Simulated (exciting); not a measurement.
Consider AcClO, space group P4/nmm.

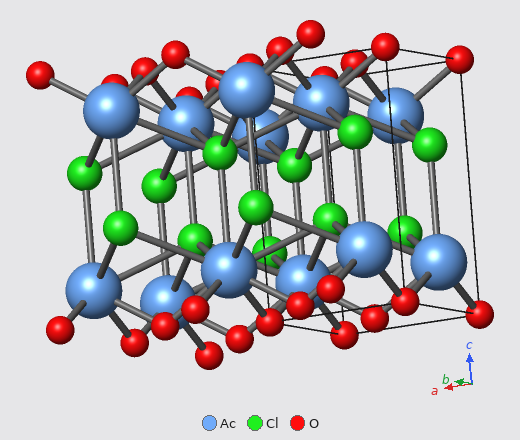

The structure (actinium blue, chlorine green, oxygen red). 2×2×1 cells are drawn. Some periodic images of atoms are drawn too.

```xyz
6
Lattice="4.2500 0.0000 0.0000 0.0000 4.2500 0.0000 0.0000 0.0000 7.0800" Properties=species:S:1:pos:R:3 pbc="T T T"
Ac    2.1250    0.0000    5.8056
Ac    0.0000    2.1250    1.2744
Cl    2.1250    0.0000    2.5488
Cl    0.0000    2.1250    4.5312
O     2.1250    2.1250    0.0000
O     0.0000    0.0000    0.0000
```

Absorber: atom 5, with 4 Ac at 2.48 Å (distorted tetrahedral, site symmetry -4m2). Method: exciting, all-electron LAPW+lo, LDA, exchange and screened direct term (singlet BSE), 3×3×2 shifted k points, 57 conduction bands, |G+q| up to 3 bohr⁻¹, full RPA screening with nempty = 91, Lorentzian half width 0.45 eV.

The database entry behind the starting cell is an old determination (1949), so it need not match the best structure at ambient conditions.

Q: What does the O K spectrum look like, and is there a bound core exciton?

Bound core exciton? Undecided on this mesh: the first bright state (over 5 % of the brightest) lies at -0.20 eV from the Kohn–Sham onset and at -0.60 eV from the lowest bare transition of its own mesh; weaker or dark states reach down to -0.44 eV. Maxima (height): 0.5 eV (1.00), 3.7 eV (0.57), 8.8 eV (0.20), 10.8 eV (0.16) and 15.1 eV (0.16).

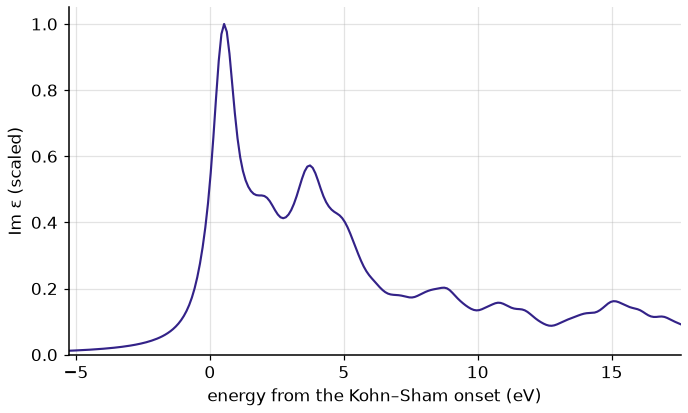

Energy from the Kohn–Sham onset, core level to the lowest empty state found on the meshes used; Im ε in relative units.

With 18 k points the binding energies are rough, and fine structure above the first lines is partly noise of the mesh. The kernel cutoff is low for a compact core orbital, so the effect of exchange is a lower bound. The zero comes from the unshifted 4×4×2 ground-state mesh; it is exact only where the band minimum lies on that mesh. The structure is a published determination, not relaxed.

Wall times in the study that this comes from, which may hold more runs than are used here (exciting, LDA, LAPW, AcClO, 6 atoms), all on 4 MPI ranks of Intel Xeon 6975P-C (Granite Rapids), shared host:

| run | k-mesh | empty bands | runs | wall time |
| --- | --- | --- | --- | --- |
| SCF | 4×4×2 | – | 2 | 45 to 60 s each |
| core-level BSE | 3×3×2 | 57 | 1 | 12 min |

Each time is that of one step. Some steps read the files of earlier runs, which need not all be listed here.

[Banner, clock and machine lines of the logs are left out without a mark of their own.]

[Logs are printed without paths, hosts, clocks, repeated set-up lines and the standing remarks that a program may print on its own settings, such as how far it seeks lower states.]

[Hosts, paths, dates, database ids (printed as entryN), source tags and the programs' standing remarks are cut or masked in the printed files.]
